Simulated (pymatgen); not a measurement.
# EuMnBi₂: X-ray powder diffraction

EuMnBi₂ (space group I4/mmm, No. 139); a = 4.636 Å and c = 21.542 Å (computed by DFT). What is shown is a simulation from the crystal structure: Cu Kα radiation (1.5418 Å), from 5° to 65°, kinematic theory, a B factor of 0.4 Å². Only the 25 strongest lines are included.

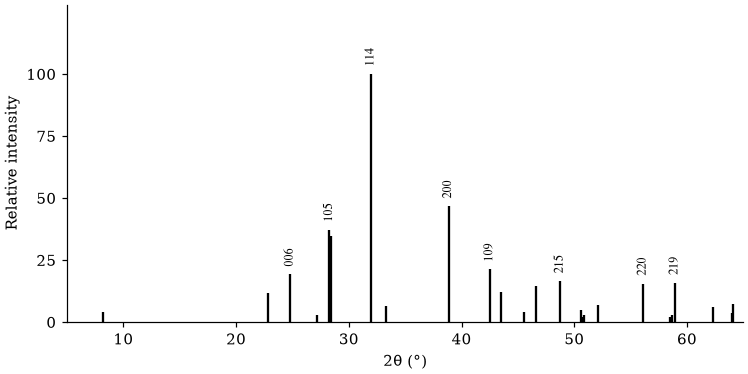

(114) dominates at 2θ = 31.96° (d = 2.800 Å). The next strongest, (200) at 38.85°, reaches 47 % of it. Beyond 41° no line exceeds 22 %; atomic scattering factors for X-rays fall with angle. No line with an odd h + k + l appears, since the cell is body-centred. The lines (002), (006) and (008) are orders of reflection by the same planes, stacked along the long c axis.

Cost of the run (pymatgen, X-ray powder pattern, EuMnBi2): 1.6 s of wall time on 1 thread of Arm Neoverse V1, shared host.
